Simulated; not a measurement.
# Formation energy of Se_F in LiF

Se on an F site (Se_F) in LiF (Fm3̄m), in a supercell of 54 atoms. The energies are PBEsol results of an electronic-structure code. Formation energies are given with chemical potentials of the pure elements. For F that is the F-rich limit. Other conditions shift all charge states alike, by an amount that depends on the compounds of Se too. The solid line is the lowest formation energy, dotted lines continue each charge state, and the slope is the charge.

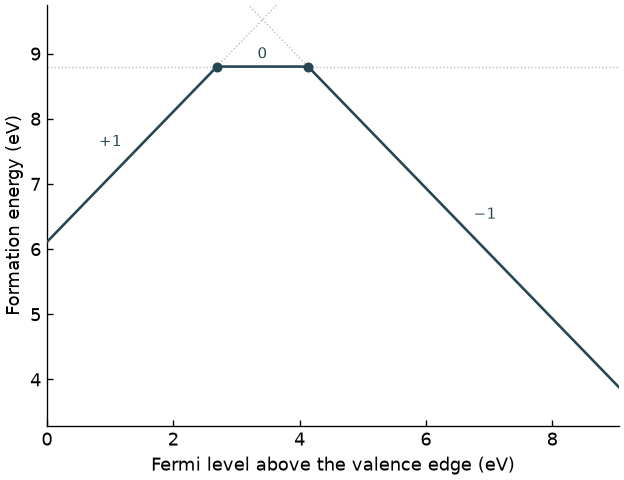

**Which charge state is the lowest with the Fermi level 5.4 eV above the valence edge, and what does the defect cost there?** −1, at 7.53 eV.

**Where is the level ε(0/−1)?** 4.13 eV above the valence edge, which is 4.92 eV below the conduction edge.

**Does it act as a donor or an acceptor when the Fermi level is in the middle of the gap?** As an acceptor: it is negatively charged.

Charge states from +1 to −1 were run. Charged states carry corrections for the periodic images and the potential's zero, of up to 0.80 eV. PBEsol gives a gap of 9.06 eV, probably less than the measured one, and it can misplace deep levels by an eV or more. Se is taken from the pure element. If one of its compounds is more stable under these conditions, the defect costs more, by the same amount in every charge state.

Values given without a source come from calculations.

Wall times in the study that this comes from, which may hold more runs than are used here, all on 4 threads of Arm Neoverse V1, shared host:

| run | level | formula | atoms | charge | k-mesh | cutoff | runs | wall time |
| --- | --- | --- | --- | --- | --- | --- | --- | --- |
| relaxation of atoms | PBEsol | Li27SeF26 | 54 | -1 | 1×1×1 | 420 eV | 1 | 25 s |
| relaxation of atoms | PBEsol, spin-polarised | Li27SeF26 | 54 | 0 | 1×1×1 | 420 eV | 1 | 88 s |
| relaxation of atoms | PBEsol | Li27SeF26 | 54 | +1 | 1×1×1 | 420 eV | 1 | 52 s |
| relaxation of atoms | PBEsol, spin-polarised | Li27SeF26 | 54 | +1 | 1×1×1 | 420 eV | 1 | 61 s |
| SCF and bands | PBEsol | LiF | 2 | 0 | 3×3×3 | 420 eV | 1 | 0.64 s |
| SCF, from a saved state | PBEsol | Li27SeF26 | 54 | -1 | 2×2×2 | 420 eV | 1 | 27 s |
| SCF, from a saved state | PBEsol, spin-polarised | Li27SeF26 | 54 | 0 | 2×2×2 | 420 eV | 3 | 63 to 67 s each |
| SCF and fields at the nuclei, from a saved state | PBEsol, spin-polarised | Li27SeF26 | 54 | 0 | 2×2×2 | 420 eV | 1 | 60 s |
| SCF, from a saved state | PBEsol | Li27SeF26 | 54 | +1 | 2×2×2 | 420 eV | 1 | 30 s |
| SCF and fields at the nuclei, from a saved state | PBEsol, spin-polarised | Li27SeF26 | 54 | +1 | 2×2×2 | 420 eV | 1 | 71 s |
| SCF and bands | PBEsol | LiF | 2 | 0 | 6×6×6 | 420 eV | 1 | 0.71 s |
| place-levels (post-processing) | PBEsol | Li27SeF26 | 54 | 0 | – | – | 1 | 0.47 s |

Each time is that of one step. Some steps read the files of earlier runs, which need not all be listed here.
